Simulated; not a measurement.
Molecular dynamics, with input and output: C$_{3}$H$_{9}$ClFMoNO$_{2}$

C$_{3}$H$_{9}$ClFMoNO$_{2}$, SMILES C[N]=[Mo]([F])([Cl])([O]C)[O]C, computed with RKS BLYP/def2-SVP.

The geometry comes from this level: PBE0-D4/def2-TZVP. Figures and captions count atoms from 1; the log counts them from 0 in places.

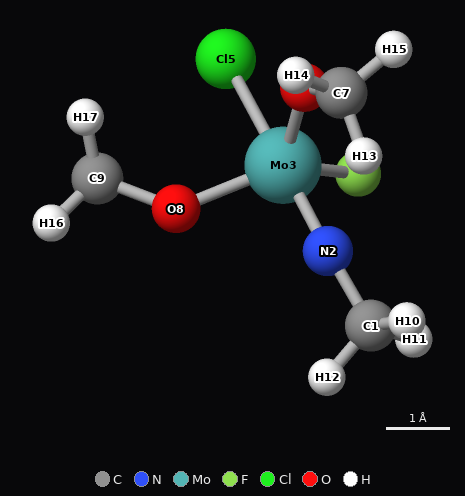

The input geometry (ball-and-stick view, seen at a tilt; atoms are numbered from 1 in the order of the input). Sticks mark near contacts. Bond lengths as drawn: Cl–Mo 2.40 Å, C–H 1.09 to 1.10 Å, C–N 1.41 Å, C–O 1.40 to 1.41 Å, F–Mo 1.88 Å, Mo–N 1.72 Å and Mo–O 1.83 to 1.86 Å.

### Input file
```yaml
crystal:
  periodic: [false, false, false]
  atoms:
    - {symbol: C, position_ang: [1.771489, -1.630600, -1.283897]}
    - {symbol: N, position_ang: [0.727850, -0.861253, -0.735715]}
    - {symbol: Mo, position_ang: [-0.778743, -0.282003, -0.149248]}
    - {symbol: F, position_ang: [-1.664633, -1.535249, -1.227381]}
    - {symbol: Cl, position_ang: [-3.020344, 0.081777, 0.640447]}
    - {symbol: O, position_ang: [-0.696378, 1.451707, -0.740231]}
    - {symbol: C, position_ang: [0.300261, 2.182805, -1.407256]}
    - {symbol: O, position_ang: [-0.263788, -0.441084, 1.631636]}
    - {symbol: C, position_ang: [-0.934493, -0.190553, 2.848626]}
    - {symbol: H, position_ang: [2.410290, -1.018862, -1.929031]}
    - {symbol: H, position_ang: [1.354236, -2.450912, -1.879851]}
    - {symbol: H, position_ang: [2.389133, -2.052581, -0.483078]}
    - {symbol: H, position_ang: [1.160313, 1.549134, -1.643708]}
    - {symbol: H, position_ang: [0.622104, 3.008852, -0.768137]}
    - {symbol: H, position_ang: [-0.120207, 2.588609, -2.330525]}
    - {symbol: H, position_ang: [-0.205341, -0.343603, 3.648639]}
    - {symbol: H, position_ang: [-1.315782, 0.831506, 2.885144]}
    - {symbol: H, position_ang: [-1.773567, -0.876191, 2.975664]}
basis:
  gaussian: {orbitals: def2-SVP}
hamiltonian: {xc: {name: BLYP}}
md: {timestep: 0.5 fs, n_steps: 30, ensemble: nve, temperature: 300, initial_velocities: maxwell_boltzmann, seed: 310}
```

Machine: 4 CPU threads, shared host.

Command:
```bash
dft run in.yaml --threads 4 --pin off --events-out ev --progress --plain --max-ram 66560MiB --backend cuda --devices 0, --max-vram 37GiB
```

### Log
```
Functional definition: BLYP
  name "BLYP"
  cite "Becke, Phys. Rev. A 38, 3098 (1988) doi:10.1103/PhysRevA.38.3098"
  cite "Lee, Yang & Parr, Phys. Rev. B 37, 785 (1988) doi:10.1103/PhysRevB.37.785"
  parameter beta = 0.0042
  parameter a = 0.04918
  parameter b = 0.132
  parameter c = 0.2533
  parameter d = 0.349
  exchange = b88_x(beta = beta)
  correlation = lyp_c(a = a, b = b, c = c, d = d)
2100 factors; their error is unknown
mean field evaluation 1: about -25896.2723 eV, gradient 1.2e2 eV
mean field evaluation 2: about -25602.3827 eV, gradient 3.4e2 eV
mean field evaluation 4: about -25917.3747 eV, gradient 6.3e1 eV
mean field evaluation 8: about -25924.9505 eV, gradient 7.4e0 eV
mean field evaluation 16: about -25924.9760 eV, gradient 5.5e-2 eV
mean field -25924.97599595 eV, -952.7252952711 hartree, gradient 2.6e-5 eV, S^2 0.000000; 0 other end points of the search recorded, 0 dependent functions left out
the calculation of the forces begins
reference -25924.97647459 eV, -952.7253128611 hartree; 45, 45 occupied and 147, 147 virtual orbitals, 2100 factors
md step     0: t =     0.00 fs  T =   300.0 K  F+E_penalty+E_count = -25924.97599595 eV  E_kin = 0.620448 eV  conserved = -25924.35554795 eV  (40 SCF iters)
these checks for a lower state are left out or cut short: starts, cluster_reference, orbital_swaps, neighbouring_geometries, increment
2100 factors; their error is unknown
mean field evaluation 32: about -25924.9745 eV, gradient 1.2e-4 eV
mean field -25924.97449865 eV, -952.7252402465 hartree, gradient 1.8e-5 eV, S^2 0.000000; 0 other end points of the search recorded, 0 dependent functions left out
the calculation of the forces begins
reference -25924.97497764 eV, -952.7252578491 hartree; 45, 45 occupied and 147, 147 virtual orbitals, 2100 factors
md step     1: t =     0.50 fs  T =   299.3 K  F+E_penalty+E_count = -25924.97449865 eV  E_kin = 0.619062 eV  conserved = -25924.35543666 eV  (39 SCF iters)
[... from here on the SCF iterations and repeated set-up lines of each step are left out, up to the last step ...]
md step     2: t =     1.00 fs  T =   286.9 K  F+E_penalty+E_count = -25924.94809983 eV  E_kin = 0.593299 eV  conserved = -25924.35480109 eV  (39 SCF iters)
md step     3: t =     1.50 fs  T =   267.1 K  F+E_penalty+E_count = -25924.90642663 eV  E_kin = 0.552476 eV  conserved = -25924.35395047 eV  (39 SCF iters)
md step     4: t =     2.00 fs  T =   246.2 K  F+E_penalty+E_count = -25924.86244357 eV  E_kin = 0.509189 eV  conserved = -25924.35325489 eV  (39 SCF iters)
md step     5: t =     2.50 fs  T =   229.1 K  F+E_penalty+E_count = -25924.82686199 eV  E_kin = 0.473917 eV  conserved = -25924.35294480 eV  (39 SCF iters)
md step     6: t =     3.00 fs  T =   218.4 K  F+E_penalty+E_count = -25924.80460220 eV  E_kin = 0.451597 eV  conserved = -25924.35300531 eV  (39 SCF iters)
md step     7: t =     3.50 fs  T =   213.5 K  F+E_penalty+E_count = -25924.79486588 eV  E_kin = 0.441619 eV  conserved = -25924.35324726 eV  (38 SCF iters)
md step     8: t =     4.00 fs  T =   212.9 K  F+E_penalty+E_count = -25924.79383981 eV  E_kin = 0.440361 eV  conserved = -25924.35347837 eV  (39 SCF iters)
md step     9: t =     4.50 fs  T =   214.7 K  F+E_penalty+E_count = -25924.79758861 eV  E_kin = 0.443968 eV  conserved = -25924.35362095 eV  (38 SCF iters)
md step    10: t =     5.00 fs  T =   217.4 K  F+E_penalty+E_count = -25924.80337086 eV  E_kin = 0.449662 eV  conserved = -25924.35370899 eV  (39 SCF iters)
md step    11: t =     5.50 fs  T =   220.2 K  F+E_penalty+E_count = -25924.80931518 eV  E_kin = 0.455501 eV  conserved = -25924.35381391 eV  (39 SCF iters)
md step    12: t =     6.00 fs  T =   222.2 K  F+E_penalty+E_count = -25924.81351005 eV  E_kin = 0.459546 eV  conserved = -25924.35396412 eV  (39 SCF iters)
md step    13: t =     6.50 fs  T =   222.2 K  F+E_penalty+E_count = -25924.81365783 eV  E_kin = 0.459546 eV  conserved = -25924.35411143 eV  (39 SCF iters)
md step    14: t =     7.00 fs  T =   219.4 K  F+E_penalty+E_count = -25924.80783873 eV  E_kin = 0.453698 eV  conserved = -25924.35414095 eV  (39 SCF iters)
md step    15: t =     7.50 fs  T =   213.8 K  F+E_penalty+E_count = -25924.79617350 eV  E_kin = 0.442234 eV  conserved = -25924.35393972 eV  (39 SCF iters)
md step    16: t =     8.00 fs  T =   207.4 K  F+E_penalty+E_count = -25924.78238310 eV  E_kin = 0.428893 eV  conserved = -25924.35349042 eV  (38 SCF iters)
md step    17: t =     8.50 fs  T =   203.5 K  F+E_penalty+E_count = -25924.77383365 eV  E_kin = 0.420887 eV  conserved = -25924.35294659 eV  (39 SCF iters)
md step    18: t =     9.00 fs  T =   206.2 K  F+E_penalty+E_count = -25924.77904811 eV  E_kin = 0.426442 eV  conserved = -25924.35260634 eV  (39 SCF iters)
md step    19: t =     9.50 fs  T =   217.8 K  F+E_penalty+E_count = -25924.80321083 eV  E_kin = 0.450466 eV  conserved = -25924.35274516 eV  (38 SCF iters)
md step    20: t =    10.00 fs  T =   237.3 K  F+E_penalty+E_count = -25924.84412998 eV  E_kin = 0.490717 eV  conserved = -25924.35341290 eV  (42 SCF iters)
md step    21: t =    10.50 fs  T =   259.8 K  F+E_penalty+E_count = -25924.89160517 eV  E_kin = 0.537247 eV  conserved = -25924.35435813 eV  (39 SCF iters)
md step    22: t =    11.00 fs  T =   278.6 K  F+E_penalty+E_count = -25924.93124661 eV  E_kin = 0.576088 eV  conserved = -25924.35515828 eV  (39 SCF iters)
md step    23: t =    11.50 fs  T =   287.9 K  F+E_penalty+E_count = -25924.95083136 eV  E_kin = 0.595375 eV  conserved = -25924.35545654 eV  (39 SCF iters)
md step    24: t =    12.00 fs  T =   285.5 K  F+E_penalty+E_count = -25924.94569337 eV  E_kin = 0.590546 eV  conserved = -25924.35514746 eV  (39 SCF iters)
md step    25: t =    12.50 fs  T =   273.6 K  F+E_penalty+E_count = -25924.92033322 eV  E_kin = 0.565909 eV  conserved = -25924.35442453 eV  (39 SCF iters)
md step    26: t =    13.00 fs  T =   257.2 K  F+E_penalty+E_count = -25924.88554415 eV  E_kin = 0.531879 eV  conserved = -25924.35366520 eV  (38 SCF iters)
md step    27: t =    13.50 fs  T =   241.6 K  F+E_penalty+E_count = -25924.85278118 eV  E_kin = 0.499573 eV  conserved = -25924.35320775 eV  (39 SCF iters)
md step    28: t =    14.00 fs  T =   230.1 K  F+E_penalty+E_count = -25924.82908254 eV  E_kin = 0.475924 eV  conserved = -25924.35315872 eV  (38 SCF iters)
md step    29: t =    14.50 fs  T =   223.4 K  F+E_penalty+E_count = -25924.81536505 eV  E_kin = 0.461988 eV  conserved = -25924.35337731 eV  (38 SCF iters)
these checks for a lower state are left out or cut short: starts, cluster_reference, orbital_swaps, neighbouring_geometries, increment
2100 factors; their error is unknown
mean field -25924.80835502 eV, -952.7191345806 hartree, gradient 2.3e-5 eV, S^2 0.000000; 0 other end points of the search recorded, 0 dependent functions left out
the calculation of the forces begins
reference -25924.80884052 eV, -952.7191524226 hartree; 45, 45 occupied and 147, 147 virtual orbitals, 2100 factors
2100 factors; their error is unknown
mean field evaluation 288: about -25924.8084 eV, gradient 3.5e-2 eV
mean field -25924.80835502 eV, -952.7191345806 hartree, gradient 2.7e-5 eV, S^2 0.000000; 1 other end points of the search recorded, 0 dependent functions left out
the calculation of the forces begins
reference -25924.80884052 eV, -952.7191524226 hartree; 45, 45 occupied and 147, 147 virtual orbitals, 2100 factors
md step    30: t =    15.00 fs  T =   219.9 K  F+E_penalty+E_count = -25924.80835502 eV  E_kin = 0.454721 eV  conserved = -25924.35363447 eV  (41 SCF iters)
```

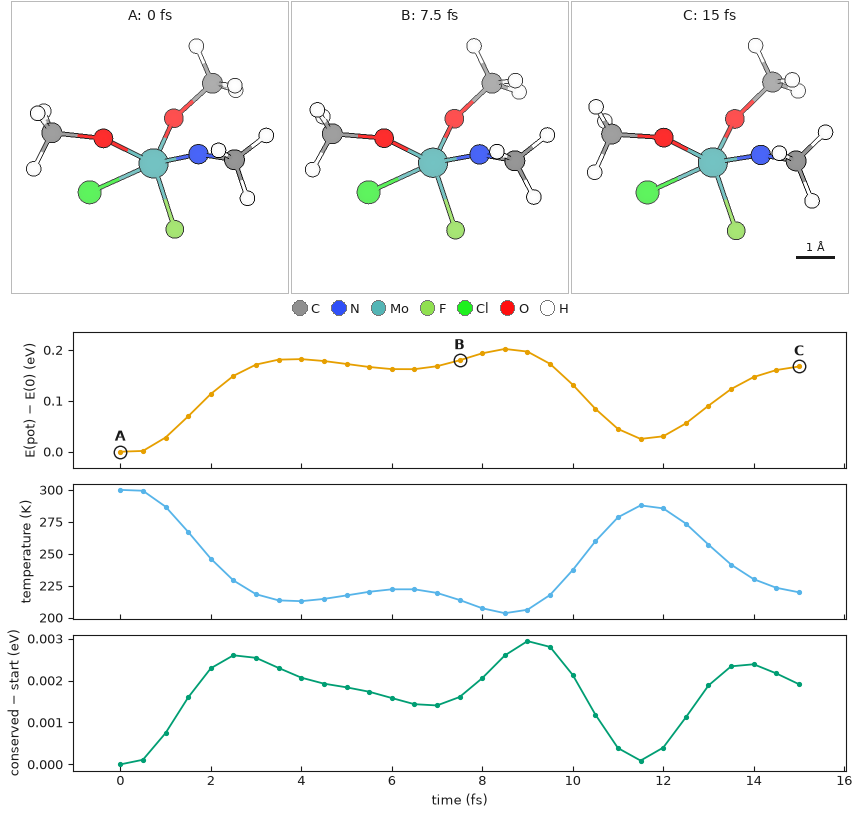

Frames of the molecular dynamics (ball-and-stick, seen at a tilt) above the curves, on which the letters mark them. The trajectory kept here has 31 frames over 15 fs. The temperature starts at 300 K, ranges from 204 to 300 K and averages 240 K over the second half. The potential energy ends 0.168 eV above its first value. The conserved quantity stays within 0.0029 eV. After an unweighted best fit of the last frame on the first, the root-mean-square displacement is 0.15 Å, and H16 has moved furthest (0.27 Å).

```
Total energy: -25924.80884052 eV, -952.7191524226 hartree
Atom 0 at     1.833400    -1.710020    -1.305935 Å, force    -0.139252    -0.923235     0.081809 eV/Å
Atom 1 at     0.775313    -0.907971    -0.785406 Å, force    -0.623039     0.437500     0.707644 eV/Å
Atom 2 at    -0.768562    -0.269819    -0.126562 Å, force     0.188835    -1.780157    -2.251464 eV/Å
Atom 3 at    -1.686100    -1.554054    -1.286931 Å, force     0.341863     0.674129     0.716876 eV/Å
Atom 4 at    -3.072427     0.100282     0.670782 Å, force     0.210489    -0.092769    -0.188436 eV/Å
Atom 5 at    -0.726663     1.466077    -0.790396 Å, force     0.204713     0.267609     0.155029 eV/Å
Atom 6 at     0.283556     2.241456    -1.426951 Å, force     1.060446    -0.444305     0.190287 eV/Å
Atom 7 at    -0.192346    -0.478110     1.652105 Å, force    -0.312733     0.306867     0.397488 eV/Å
Atom 8 at    -0.982258    -0.200520     2.824765 Å, force    -1.206805     0.194595    -0.450563 eV/Å
Atom 9 at     2.585960    -1.078589    -1.818459 Å, force    -0.099478     0.015516    -0.477783 eV/Å
Atom 10 at     1.431424    -2.563357    -1.982774 Å, force     0.473822     1.043021     0.576345 eV/Å
Atom 11 at     2.443931    -2.195113    -0.481737 Å, force    -0.557551     0.123118    -0.176919 eV/Å
Atom 12 at     1.275739     1.611750    -1.509282 Å, force    -1.406738     1.088638    -0.100134 eV/Å
Atom 13 at     0.452224     3.175644    -0.833554 Å, force     0.151835    -0.332542     0.024875 eV/Å
Atom 14 at    -0.110846     2.584329    -2.404277 Å, force     0.204369    -0.239916    -0.236777 eV/Å
Atom 15 at    -0.292285    -0.060379     3.646106 Å, force     0.592609    -0.124086     0.781372 eV/Å
Atom 16 at    -1.595047     0.754896     2.708114 Å, force     0.468394    -0.902180     0.105186 eV/Å
Atom 17 at    -1.685041    -1.074383     2.990481 Å, force     0.448222     0.688197     0.145164 eV/Å
Dipole moment:     1.174874     0.246657    -0.040834 e Å
```

### Trajectory as extended XYZ (Å, eV, eV/Å), 6 of the 31 frames kept, from step=0 to step=30
```
18
Properties=species:S:1:pos:R:3:forces:R:3 step=0 time_fs=0.0 energy=-25924.97600 temperature=300.0
C     1.7715   -1.6306   -1.2839   -0.0398   0.0489   0.0218
N     0.7278   -0.8613   -0.7357    1.3428  -0.3075  -0.4481
Mo   -0.7787   -0.2820   -0.1492   -1.4109  -0.0204   0.2976
F    -1.6646   -1.5352   -1.2274   -0.3780  -0.5761  -0.5360
Cl   -3.0203    0.0818    0.6404   -0.6484   0.1047   0.2011
O    -0.6964    1.4517   -0.7402   -0.3033   0.7166  -0.0950
C     0.3003    2.1828   -1.4073   -0.0100   0.0983  -0.0276
O    -0.2638   -0.4411    1.6316    0.5181  -0.1524   0.4753
C    -0.9345   -0.1906    2.8486    0.1238  -0.0263   0.1175
H     2.4103   -1.0189   -1.9290    0.3901   0.2583  -0.3600
H     1.3542   -2.4509   -1.8799   -0.1471  -0.4752  -0.3387
H     2.3891   -2.0526   -0.4831    0.3843  -0.2708   0.3753
H     1.1603    1.5491   -1.6437    0.4713  -0.2684  -0.1559
H     0.6221    3.0089   -0.7681    0.2118   0.4805   0.2927
H    -0.1202    2.5886   -2.3305   -0.1694   0.2654  -0.5128
H    -0.2053   -0.3436    3.6486    0.3399  -0.0674   0.4958
H    -1.3158    0.8315    2.8851   -0.2195   0.5343   0.0782
H    -1.7736   -0.8762    2.9757   -0.4557  -0.3424   0.1190
18
Properties=species:S:1:pos:R:3:forces:R:3 step=6 time_fs=3.0 energy=-25924.80460 temperature=218.4
C     1.7808   -1.6483   -1.2816   -0.2679  -0.9848  -0.4652
N     0.7321   -0.8651   -0.7434    1.1065  -0.6423  -0.5089
Mo   -0.7748   -0.2776   -0.1426   -1.5293  -0.6527  -0.4784
F    -1.6691   -1.5397   -1.2402   -0.1427  -0.2129  -0.1906
Cl   -3.0294    0.0854    0.6463   -0.4608   0.0663   0.1102
O    -0.7014    1.4490   -0.7493   -0.1578   0.6559  -0.1722
C     0.2845    2.1875   -1.4039    2.0205  -0.3972  -0.4433
O    -0.2495   -0.4492    1.6268    0.2263  -0.0435   0.7695
C    -0.9436   -0.1904    2.8310   -1.9341   0.4299  -0.2104
H     2.3858   -1.0200   -1.9462    0.6361   0.2528  -0.0728
H     1.4141   -2.4947   -1.9834    0.0940   0.6971   0.9650
H     2.3859   -2.0795   -0.4362   -0.0128   0.0716  -0.4863
H     1.2557    1.5726   -1.6737   -1.3949   0.6514   0.5772
H     0.5909    3.0234   -0.7405    0.0187   0.1527  -0.1989
H    -0.0986    2.5499   -2.3661   -0.2563   0.3725  -0.2553
H    -0.2304   -0.3171    3.6049    1.1919  -0.0053   1.4397
H    -1.4040    0.8555    2.8669    0.4389  -0.9014  -0.0638
H    -1.7720   -0.9407    3.0202    0.4237   0.4898  -0.3155
18
Properties=species:S:1:pos:R:3:forces:R:3 step=12 time_fs=6.0 energy=-25924.81351 temperature=222.2
C     1.7888   -1.6716   -1.2827    0.6041   0.2434  -0.9157
N     0.7430   -0.8726   -0.7541    0.4456  -0.5998  -0.2641
Mo   -0.7722   -0.2737   -0.1364   -1.1611  -1.2028  -1.2897
F    -1.6743   -1.5451   -1.2538    0.0517   0.1154   0.1281
Cl   -3.0396    0.0891    0.6524   -0.2692   0.0233   0.0401
O    -0.7073    1.4499   -0.7592   -0.0795   0.5247  -0.1314
C     0.2817    2.1904   -1.4040    1.1476   0.9909  -0.9929
O    -0.2339   -0.4576    1.6261   -0.0750   0.0834   0.9745
C    -0.9633   -0.1880    2.8139    0.6456  -0.4387   2.0285
H     2.4102   -1.0047   -1.9653    0.0986  -0.4310   0.7305
H     1.4776   -2.4899   -2.0145   -0.2767   0.3395   0.8346
H     2.3847   -2.1025   -0.4252   -0.0309   0.1351  -0.6165
H     1.2485    1.6411   -1.6597   -0.7432  -0.0396   0.4964
H     0.5615    3.0513   -0.7289   -0.1603  -0.1980  -0.5908
H    -0.0963    2.5407   -2.4173    0.0506   0.0960   0.8084
H    -0.1785   -0.2882    3.6578   -0.8723   0.3700  -0.7127
H    -1.4604    0.8168    2.8437    0.3280  -0.3626  -0.1319
H    -1.7420   -0.9707    3.0402    0.2964   0.3509  -0.3954
18
Properties=species:S:1:pos:R:3:forces:R:3 step=18 time_fs=9.0 energy=-25924.77905 temperature=206.2
C     1.8007   -1.6928   -1.2895    0.7503   1.8560  -0.1751
N     0.7565   -0.8838   -0.7663   -0.3539  -0.2413   0.1692
Mo   -0.7706   -0.2710   -0.1313   -0.5266  -1.5735  -1.9114
F    -1.6792   -1.5501   -1.2669    0.1863   0.3725   0.3879
Cl   -3.0504    0.0929    0.6587   -0.0902  -0.0206  -0.0200
O    -0.7137    1.4535   -0.7698   -0.0480   0.3383   0.0068
C     0.2858    2.2002   -1.4103   -1.3201   1.7997  -0.3902
O    -0.2187   -0.4656    1.6305   -0.2496   0.1856   0.8814
C    -0.9789   -0.1885    2.8097    2.4317  -0.8483   1.8786
H     2.4476   -1.0202   -1.9297    0.1144  -0.3251   0.4839
H     1.5151   -2.4646   -1.9840   -0.8594  -1.0147  -0.4955
H     2.3843   -2.1171   -0.4601    0.3648  -0.2040   0.1859
H     1.1937    1.6989   -1.6077    1.6005  -1.4098  -0.1067
H     0.5208    3.0684   -0.7620   -0.0177   0.2395  -0.1633
H    -0.0927    2.5421   -2.4103   -0.0296   0.1296   0.3931
H    -0.1862   -0.2311    3.6657   -1.0524   0.2842  -0.8794
H    -1.4936    0.7549    2.8095   -0.3552   1.0033  -0.1573
H    -1.6923   -0.9771    3.0293   -0.5451  -0.5713  -0.0878
18
Properties=species:S:1:pos:R:3:forces:R:3 step=24 time_fs=12.0 energy=-25924.94569 temperature=285.5
C     1.8173   -1.7028   -1.2981   -0.1630   0.3432   0.1105
N     0.7681   -0.8964   -0.7775   -0.7474   0.1788   0.5532
Mo   -0.7696   -0.2696   -0.1279   -0.0638  -1.7706  -2.2102
F    -1.6833   -1.5533   -1.2782    0.2852   0.5596   0.5877
Cl   -3.0615    0.0967    0.6649    0.0709  -0.0599  -0.1083
O    -0.7203    1.4591   -0.7804    0.0363   0.2642   0.1159
C     0.2838    2.2208   -1.4196    0.4084  -0.2126   0.3384
O    -0.2048   -0.4725    1.6396   -0.2788   0.2494   0.6080
C    -0.9801   -0.1942    2.8179   -0.3440  -0.0002  -0.3750
H     2.4983   -1.0593   -1.8581    0.5295   0.3238  -0.4639
H     1.4875   -2.5076   -1.9804   -0.3525  -0.1611  -0.0707
H     2.4103   -2.1470   -0.4840    0.1295  -0.2512   0.3695
H     1.2376    1.6601   -1.5575   -0.1747  -0.0601   0.0089
H     0.4792    3.1051   -0.8084    0.1955   0.4997   0.3247
H    -0.0933    2.5556   -2.3771   -0.2693   0.2350  -0.8967
H    -0.2684   -0.1504    3.6147    0.8856   0.0996   1.1788
H    -1.5474    0.7573    2.7622    0.0849  -0.1049  -0.0925
H    -1.6799   -1.0213    3.0087   -0.2323  -0.1326   0.0217
18
Properties=species:S:1:pos:R:3:forces:R:3 step=30 time_fs=15.0 energy=-25924.80836 temperature=219.9
C     1.8334   -1.7100   -1.3059   -0.1393  -0.9232   0.0818
N     0.7753   -0.9080   -0.7854   -0.6230   0.4375   0.7076
Mo   -0.7686   -0.2698   -0.1266    0.1888  -1.7802  -2.2515
F    -1.6861   -1.5541   -1.2869    0.3419   0.6741   0.7169
Cl   -3.0724    0.1003    0.6708    0.2105  -0.0928  -0.1884
O    -0.7267    1.4661   -0.7904    0.2047   0.2676   0.1550
C     0.2836    2.2415   -1.4270    1.0604  -0.4443   0.1903
O    -0.1923   -0.4781    1.6521   -0.3127   0.3069   0.3975
C    -0.9823   -0.2005    2.8248   -1.2068   0.1946  -0.4506
H     2.5860   -1.0786   -1.8185   -0.0995   0.0155  -0.4778
H     1.4314   -2.5634   -1.9828    0.4738   1.0430   0.5763
H     2.4439   -2.1951   -0.4817   -0.5576   0.1231  -0.1769
H     1.2757    1.6118   -1.5093   -1.4067   1.0886  -0.1001
H     0.4522    3.1756   -0.8336    0.1518  -0.3325   0.0249
H    -0.1108    2.5843   -2.4043    0.2044  -0.2399  -0.2368
H    -0.2923   -0.0604    3.6461    0.5926  -0.1241   0.7814
H    -1.5950    0.7549    2.7081    0.4684  -0.9022   0.1052
H    -1.6850   -1.0744    2.9905    0.4482   0.6882   0.1452
```

### Results in brief

| quantity | value |
| --- | --- |
| outcome | finished |
| mean temperature over the second half | 240 K |
| trajectory | 30 steps, 15 fs |
| ensemble | nve |
| temperature in the input | 300 K |
| time step | 0.5 fs |
| potential energy (last step) | −25924.8088 eV |
| SCF solution under orbital rotations (last step) | stable |
| largest force (length of the vector) (last step) | 2.876 eV/Å |
| dipole moment (last step) | 5.77 D |
| wall time | 35 s (CPU time 57 s) |
| peak memory | 0.88 GiB |

### Remarks

So short a trajectory is not equilibrated.

Hardware: one NVIDIA H100 GPU, with 4 threads of AMD EPYC 7R13. The machine and GPU were shared, and the program was a development build.
